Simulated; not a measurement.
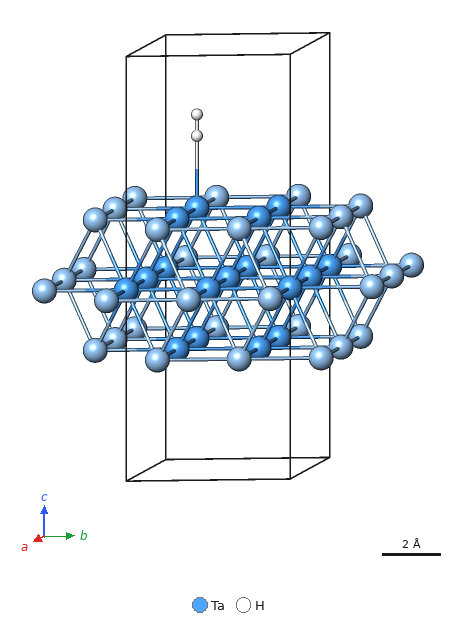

The input geometry (ball-and-stick view of the cell of the calculation, with the vacuum cut short, seen slightly off an axis; neighbours outside the cell are drawn fainter). An atom can appear more than once, as a periodic image.

**Geometry relaxation, with input and output: Ta6H (part 1 of 3)**

Ta6H (slab, 14 atoms in the cell), computed with DFT PBE+D3(BJ), scalar-relativistic, plane waves, PAW, no spin polarisation.

The structure derives from an entry of the Crystallography Open Database. The input holds or restrains some coordinates. Forces given for the steps count only the free coordinates. It belongs to a series of runs on one base structure; here: 1 H2 a cell, upright, over a top Ta site.

Output:
```
Engine: dft, x86_64-unknown-linux-gnu
Pseudopotentials: kind: paw
Pseudopotential: Ta, paw, valence charge 13, recommended cutoff 420 eV (normal), Ta.paw
Pseudopotential: H, paw, valence charge 1, recommended cutoff 420 eV (normal), H.paw
Functional definition: PBE
  parameter kappa = 0.804
  parameter beta = 0.06672455060314922
  exchange = pbe_x(kappa = kappa, mu = beta*pi^2/3)
  correlation = pbe_c(beta = beta)
Crystal: 14 atoms, lattice volume = 714.062 Å³
Basis set: ecut = 420 eV, 13987 PW (Γ), exchange–correlation on 80×80×320 points (8 copies of the dense FFT grid, shifted against one another)
Bands: 95, of which v1, the nominal top of the filled ones, is band 79 counted from 1 (78 counted from 0)
Symmetry: 4 space group operations
Space group: Cmm2 (ITA 35), of the structure as read, at distance tolerance 8.9e-5 Å
k-points: 7 of 16
Non-local potential: Ta, projectors of the file, l = 0: 3, l = 1: 2, l = 2: 2, l = 3: 1
Non-local potential: H, projectors of the file, l = 0: 2, l = 1: 1
PAW form: soft (Blöchl's): semilocal exchange-correlation on the pseudo side does not see the compensation charge
PAW one-centre angular grid: Ta, 590 points (default); XC on 64 Gauss nodes
PAW one-centre angular grid: H, 110 points (default); XC on 64 Gauss nodes
Initial density: superposition of atomic densities (neutral atoms: chi_scale 0, normalization atom), corrected by the library's trained network
Initial wavefunctions: pseudopotential atomic-orbital guess
Functional: x = pbe(κ = 0.804, μ = 0.2195149727645171), c = pbe(β = 0.06672455060314922)
SCF iter   1: F=—  HF=-119214.925463 eV  |F-HF|=—  |Δ(HF+E_count)|=         —  Δρ=4.06e-3  dr2=8.87e-1  ethr=1.77e-3  p=0.030 e·Å  D=7.72e-3 V/Å  ΔV_dip=-0.18 eV  dr2_dipole=1.69e-1  V_vac-E_F(+/−)=4.59/4.77 eV  ⟨swp⟩=10.0  Hψ=3084  notcnv=0
efield: sawtooth ramp at fractional position 0.9890 (placed from the atoms, in the widest stretch of the axis that holds none; the zero of the levels goes with the place), width 0.0400; the density the first Hamiltonian is built on has a dipole p = 0.030 e·Å; the dipole correction subtracts the counter field D = 7.72e-3 V/Å, which shifts the + side's vacuum level by -0.18 eV against the − side's; the planar-averaged density in the ramp window peaks in size at 3.9e-5 e/Å³
preconditioner: auto → LDOS  [metal: Δε(μ)=0.024 eV  Ē_g=3.710 eV  σ=0.100 eV  W_gap=0.14  n_scr=106 (ndim 8)  ℏωp=10.9 eV  f_vac=0.595  D(μ)=15.88/eV (n_scr^D=98)  β→1.0]
SCF iter   2: F=—  HF=-119214.864797 eV  |F-HF|=—  |Δ(HF+E_count)|=   6.07e-2  Δρ=1.69e-3  dr2=4.26e-2  ethr=5.61e-4  p=0.070 e·Å  D=1.78e-2 V/Å  ΔV_dip=-0.42 eV  dr2_dipole=3.71e-3  V_vac-E_F(+/−)=4.33/4.74 eV  ⟨swp⟩=2.6  Hψ=937  notcnv=0  defer=29
SCF iter   3: F=—  HF=-119214.863505 eV  |F-HF|=—  |Δ(HF+E_count)|=   1.29e-3  Δρ=5.02e-4  dr2=7.95e-3  ethr=2.69e-5  p=0.076 e·Å  D=1.93e-2 V/Å  ΔV_dip=-0.45 eV  dr2_dipole=1.62e-4  V_vac-E_F(+/−)=4.32/4.77 eV  ⟨swp⟩=2.9  Hψ=1207  notcnv=0  defer=29
SCF iter   4: F=—  HF=-119214.863314 eV  |F-HF|=—  |Δ(HF+E_count)|=   1.90e-4  Δρ=1.74e-4  dr2=2.51e-4  ethr=5.03e-6  p=0.080 e·Å  D=2.03e-2 V/Å  ΔV_dip=-0.47 eV  dr2_dipole=5.34e-8  V_vac-E_F(+/−)=4.29/4.77 eV  ⟨swp⟩=2.1  Hψ=954  notcnv=0  defer=25
SCF iter   5: F=—  HF=-119214.863387 eV  |F-HF|=—  |Δ(HF+E_count)|=   7.29e-5  Δρ=5.91e-5  dr2=4.51e-5  ethr=1.59e-7  p=0.081 e·Å  D=2.06e-2 V/Å  ΔV_dip=-0.48 eV  dr2_dipole=3.35e-6  V_vac-E_F(+/−)=4.29/4.77 eV  ⟨swp⟩=2.4  Hψ=1121  notcnv=0  defer=24
SCF iter   6: F=-119214.863402 eV  HF=-119214.863402 eV  |F-HF|=8.51e-8  |Δ(HF+E_count)|=   1.44e-5  Δρ=1.58e-5  dr2=3.01e-6  ethr=2.53e-8  p=0.082 e·Å  D=2.07e-2 V/Å  ΔV_dip=-0.48 eV  dr2_dipole=7.02e-8  V_vac-E_F(+/−)=4.29/4.77 eV  ⟨swp⟩=31.4  Hψ=7283  notcnv=0
SCF 1 converged in 6 iterations: F = -119214.863402 eV  dr2 = 3.01e-6
  greatest PAW one-centre occupation: 1.000 electrons in one spin orbital (limit 2), on the Ta atom at site 11 (counted from 0), in its partial waves of l = 0
relax step   1: F+E_penalty+E_count = -119214.86340174 eV  Δ(F+E_penalty+E_count) = +0.000e0 eV  max|allowed force component| = 3.525e-1 eV/Å  Δτ_max = 0.0000 Å  (6 SCF iters, dr2 threshold 4.00e-5 eV, accepted)
Initial density: handed on by an earlier stage of this run
Initial wavefunctions: those handed on with the density
iter 1 solved again at ethr=5.01e-4 eV; its pass at ethr=3.10e-3 eV (dr2=7.92e-1 eV) is discarded
SCF iter   1: F=—  HF=-119214.986304 eV  |F-HF|=—  |Δ(HF+E_count)|=         —  Δρ=7.97e-3  dr2=7.97e-1  ethr=5.01e-4  p=0.082 e·Å  D=2.07e-2 V/Å  ΔV_dip=-0.48 eV  dr2_dipole=8.63e-2  V_vac-E_F(+/−)=4.29/4.77 eV  ⟨swp⟩=1.0  Hψ=2250  notcnv=0  defer=20
efield: sawtooth ramp at fractional position 0.9890 (handed on by an earlier solve), width 0.0400; the density the first Hamiltonian is built on has a dipole p = 0.082 e·Å; the dipole correction subtracts the counter field D = 2.07e-2 V/Å, which shifts the + side's vacuum level by -0.48 eV against the − side's; the planar-averaged density in the ramp window peaks in size at 2.7e-6 e/Å³
preconditioner: auto → LDOS  [metal: Δε(μ)=0.022 eV  Ē_g=3.735 eV  σ=0.100 eV  W_gap=0.12  n_scr=106 (ndim 8)  ℏωp=10.9 eV  f_vac=0.595  D(μ)=15.92/eV (n_scr^D=98)  β→1.0]
SCF iter   2: F=—  HF=-119214.908139 eV  |F-HF|=—  |Δ(HF+E_count)|=   7.82e-2  Δρ=2.73e-3  dr2=8.66e-2  ethr=5.01e-4  p=0.044 e·Å  D=1.12e-2 V/Å  ΔV_dip=-0.26 eV  dr2_dipole=2.21e-3  V_vac-E_F(+/−)=4.51/4.77 eV  ⟨swp⟩=3.0  Hψ=917  notcnv=0  defer=20
SCF iter   3: F=—  HF=-119214.888899 eV  |F-HF|=—  |Δ(HF+E_count)|=   1.92e-2  Δρ=5.35e-4  dr2=1.36e-2  ethr=5.48e-5  p=0.061 e·Å  D=1.54e-2 V/Å  ΔV_dip=-0.36 eV  dr2_dipole=1.75e-3  V_vac-E_F(+/−)=4.42/4.78 eV  ⟨swp⟩=3.0  Hψ=863  notcnv=0  defer=20
SCF iter   4: F=—  HF=-119214.888097 eV  |F-HF|=—  |Δ(HF+E_count)|=   8.02e-4  Δρ=2.24e-4  dr2=1.22e-3  ethr=8.61e-6  p=0.061 e·Å  D=1.55e-2 V/Å  ΔV_dip=-0.36 eV  dr2_dipole=4.29e-5  V_vac-E_F(+/−)=4.41/4.77 eV  ⟨swp⟩=2.0  Hψ=971  notcnv=0  defer=21
SCF iter   5: F=—  HF=-119214.888059 eV  |F-HF|=—  |Δ(HF+E_count)|=   3.76e-5  Δρ=5.74e-5  dr2=5.63e-5  ethr=7.75e-7  p=0.059 e·Å  D=1.49e-2 V/Å  ΔV_dip=-0.35 eV  dr2_dipole=1.83e-6  V_vac-E_F(+/−)=4.43/4.77 eV  ⟨swp⟩=2.6  Hψ=880  notcnv=0  defer=21
SCF iter   6: F=—  HF=-119214.888061 eV  |F-HF|=—  |Δ(HF+E_count)|=   2.47e-6  Δρ=2.29e-5  dr2=1.73e-5  ethr=4.91e-9  p=0.058 e·Å  D=1.48e-2 V/Å  ΔV_dip=-0.35 eV  dr2_dipole=1.17e-7  V_vac-E_F(+/−)=4.43/4.78 eV  ⟨swp⟩=43.3  Hψ=7887  notcnv=0
SCF iter   7: F=-119214.888064 eV  HF=-119214.888064 eV  |F-HF|=2.21e-8  |Δ(HF+E_count)|=   2.45e-6  Δρ=6.30e-6  dr2=8.34e-7  ethr=4.91e-9  p=0.058 e·Å  D=1.46e-2 V/Å  ΔV_dip=-0.34 eV  dr2_dipole=2.87e-8  V_vac-E_F(+/−)=4.43/4.78 eV  ⟨swp⟩=28.6  Hψ=6125  notcnv=0
SCF 2 converged in 7 iterations: F = -119214.888064 eV  dr2 = 8.34e-7
  greatest PAW one-centre occupation: 1.000 electrons in one spin orbital (limit 2), on the Ta atom at site 8 (counted from 0), in its partial waves of l = 0
relax step   2: F+E_penalty+E_count = -119214.88806396 eV  Δ(F+E_penalty+E_count) = -2.466e-2 eV  max|allowed force component| = 1.822e-1 eV/Å  Δτ_max = 0.1942 Å  (7 SCF iters, dr2 threshold 7.77e-6 eV, accepted)
iter 1 solved again at ethr=2.99e-4 eV; its pass at ethr=3.10e-3 eV (dr2=4.73e-1 eV) is discarded
SCF iter   1: F=—  HF=-119214.997328 eV  |F-HF|=—  |Δ(HF+E_count)|=         —  Δρ=7.72e-3  dr2=4.78e-1  ethr=2.99e-4  p=0.058 e·Å  D=1.46e-2 V/Å  ΔV_dip=-0.34 eV  dr2_dipole=6.78e-2  V_vac-E_F(+/−)=4.43/4.77 eV  ⟨swp⟩=1.1  Hψ=2173  notcnv=0  defer=21
efield: sawtooth ramp at fractional position 0.9890 (handed on by an earlier solve), width 0.0400; the density the first Hamiltonian is built on has a dipole p = 0.058 e·Å; the dipole correction subtracts the counter field D = 1.46e-2 V/Å, which shifts the + side's vacuum level by -0.34 eV against the − side's; the planar-averaged density in the ramp window peaks in size at 1.6e-6 e/Å³
preconditioner: auto → LDOS  [metal: Δε(μ)=0.038 eV  Ē_g=3.693 eV  σ=0.100 eV  W_gap=0.21  n_scr=106 (ndim 8)  ℏωp=10.9 eV  f_vac=0.592  D(μ)=15.65/eV (n_scr^D=90)  β→1.0]
SCF iter   2: F=—  HF=-119214.932955 eV  |F-HF|=—  |Δ(HF+E_count)|=   6.44e-2  Δρ=2.96e-3  dr2=6.52e-2  ethr=2.99e-4  p=0.003 e·Å  D=8.67e-4 V/Å  ΔV_dip=-0.02 eV  dr2_dipole=7.50e-4  V_vac-E_F(+/−)=4.75/4.77 eV  ⟨swp⟩=3.0  Hψ=873  notcnv=0  defer=21
SCF iter   3: F=—  HF=-119214.912186 eV  |F-HF|=—  |Δ(HF+E_count)|=   2.08e-2  Δρ=3.50e-4  dr2=2.74e-3  ethr=4.13e-5  p=0.041 e·Å  D=1.04e-2 V/Å  ΔV_dip=-0.24 eV  dr2_dipole=3.10e-4  V_vac-E_F(+/−)=4.52/4.77 eV  ⟨swp⟩=3.0  Hψ=1036  notcnv=0  defer=19
SCF iter   4: F=—  HF=-119214.912036 eV  |F-HF|=—  |Δ(HF+E_count)|=   1.49e-4  Δρ=1.11e-4  dr2=2.34e-4  ethr=1.74e-6  p=0.041 e·Å  D=1.05e-2 V/Å  ΔV_dip=-0.25 eV  dr2_dipole=9.38e-7  V_vac-E_F(+/−)=4.52/4.77 eV  ⟨swp⟩=2.9  Hψ=1042  notcnv=0  defer=19
SCF iter   5: F=—  HF=-119214.912094 eV  |F-HF|=—  |Δ(HF+E_count)|=   5.82e-5  Δρ=3.12e-5  dr2=1.49e-5  ethr=1.48e-7  p=0.042 e·Å  D=1.06e-2 V/Å  ΔV_dip=-0.25 eV  dr2_dipole=6.08e-7  V_vac-E_F(+/−)=4.52/4.77 eV  ⟨swp⟩=3.0  Hψ=1170  notcnv=0  defer=19
SCF iter   6: F=-119214.912101 eV  HF=-119214.912101 eV  |F-HF|=1.80e-8  |Δ(HF+E_count)|=   6.68e-6  Δρ=1.11e-5  dr2=2.05e-6  ethr=1.31e-9  p=0.042 e·Å  D=1.06e-2 V/Å  ΔV_dip=-0.25 eV  dr2_dipole=1.40e-9  V_vac-E_F(+/−)=4.52/4.77 eV  ⟨swp⟩=26.6  Hψ=6747  notcnv=0
SCF 3 converged in 6 iterations: F = -119214.912101 eV  dr2 = 2.05e-6
relax step   3: F+E_penalty+E_count = -119214.91210104 eV  Δ(F+E_penalty+E_count) = -2.404e-2 eV  max|allowed force component| = 5.860e-2 eV/Å  Δτ_max = 0.1949 Å  (6 SCF iters, dr2 threshold 2.07e-6 eV, accepted)
SCF iter   1: F=—  HF=-119214.997033 eV  |F-HF|=—  |Δ(HF+E_count)|=         —  Δρ=7.53e-3  dr2=2.79e-1  ethr=2.88e-3  p=0.042 e·Å  D=1.06e-2 V/Å  ΔV_dip=-0.25 eV  dr2_dipole=7.32e-3  V_vac-E_F(+/−)=4.52/4.77 eV  ⟨swp⟩=3.0  Hψ=1328  notcnv=0  defer=4
efield: sawtooth ramp at fractional position 0.9890 (handed on by an earlier solve), width 0.0400; the density the first Hamiltonian is built on has a dipole p = 0.042 e·Å; the dipole correction subtracts the counter field D = 1.06e-2 V/Å, which shifts the + side's vacuum level by -0.25 eV against the − side's; the planar-averaged density in the ramp window peaks in size at 1.3e-6 e/Å³
preconditioner: auto → LDOS  [metal: Δε(μ)=0.034 eV  Ē_g=3.694 eV  σ=0.100 eV  W_gap=0.19  n_scr=106 (ndim 8)  ℏωp=10.9 eV  f_vac=0.591  D(μ)=15.68/eV (n_scr^D=98)  β→1.0]
SCF iter   2: F=—  HF=-119214.942701 eV  |F-HF|=—  |Δ(HF+E_count)|=   5.43e-2  Δρ=3.00e-3  dr2=6.71e-2  ethr=1.76e-4  p=-0.010 e·Å  D=-2.44e-3 V/Å  ΔV_dip=0.06 eV  dr2_dipole=7.37e-7  V_vac-E_F(+/−)=4.83/4.77 eV  ⟨swp⟩=3.9  Hψ=1005  notcnv=0  defer=13
SCF iter   3: F=—  HF=-119214.919815 eV  |F-HF|=—  |Δ(HF+E_count)|=   2.29e-2  Δρ=2.17e-4  dr2=2.90e-4  ethr=4.25e-5  p=0.027 e·Å  D=6.89e-3 V/Å  ΔV_dip=-0.16 eV  dr2_dipole=1.59e-5  V_vac-E_F(+/−)=4.60/4.77 eV  ⟨swp⟩=3.0  Hψ=819  notcnv=0  defer=13
SCF iter   4: F=—  HF=-119214.919817 eV  |F-HF|=—  |Δ(HF+E_count)|=   2.70e-6  Δρ=4.28e-5  dr2=3.90e-5  ethr=1.83e-7  p=0.028 e·Å  D=7.14e-3 V/Å  ΔV_dip=-0.17 eV  dr2_dipole=2.77e-6  V_vac-E_F(+/−)=4.60/4.77 eV  ⟨swp⟩=3.0  Hψ=1072  notcnv=0  defer=13
SCF iter   5: F=—  HF=-119214.919912 eV  |F-HF|=—  |Δ(HF+E_count)|=   9.47e-5  Δρ=1.39e-5  dr2=2.49e-6  ethr=2.47e-8  p=0.028 e·Å  D=7.21e-3 V/Å  ΔV_dip=-0.17 eV  dr2_dipole=1.41e-8  V_vac-E_F(+/−)=4.60/4.77 eV  ⟨swp⟩=2.0  Hψ=958  notcnv=0  defer=11
SCF iter   6: F=—  HF=-119214.919914 eV  |F-HF|=—  |Δ(HF+E_count)|=   1.49e-6  Δρ=4.91e-6  dr2=3.94e-7  ethr=1.58e-9  p=0.028 e·Å  D=7.18e-3 V/Å  ΔV_dip=-0.17 eV  dr2_dipole=1.20e-9  V_vac-E_F(+/−)=4.60/4.77 eV  ⟨swp⟩=3.3  Hψ=1281  notcnv=0  defer=11
SCF iter   7: F=—  HF=-119214.919914 eV  |F-HF|=—  |Δ(HF+E_count)|=   2.59e-7  Δρ=2.24e-6  dr2=1.04e-7  ethr=6.33e-11  p=0.028 e·Å  D=7.16e-3 V/Å  ΔV_dip=-0.17 eV  dr2_dipole=1.65e-9  V_vac-E_F(+/−)=4.60/4.77 eV  ⟨swp⟩=22.9  Hψ=6054  notcnv=0
SCF iter   8: F=-119214.919914 eV  HF=-119214.919914 eV  |F-HF|=5.20e-9  |Δ(HF+E_count)|=   5.40e-8  Δρ=4.53e-7  dr2=3.52e-9  ethr=6.33e-11  p=0.028 e·Å  D=7.15e-3 V/Å  ΔV_dip=-0.17 eV  dr2_dipole=6.22e-10  V_vac-E_F(+/−)=4.60/4.77 eV  ⟨swp⟩=11.3  Hψ=4773  notcnv=0
SCF 4 converged in 8 iterations: F = -119214.919914 eV  dr2 = 3.52e-9
relax step   4: F+E_penalty+E_count = -119214.91991398 eV  Δ(F+E_penalty+E_count) = -7.813e-3 eV  max|allowed force component| = 3.256e-2 eV/Å  Δτ_max = 0.1950 Å  (8 SCF iters, accepted)
```

The PBE+D3(BJ) relaxation behind this (14 atoms in its input) took 2.4 min of wall time on 4 threads of Intel Xeon at 2.5 GHz (Skylake/Cascade Lake), with a peak memory of 1.7 GiB. Launch command: `dft run input.yaml --threads 4 --pin off --max-ram 10240MiB --backend cpu --events-out ev --progress --plain --runs-dir out`. The host was shared, so the time is rough. The program was a development build.
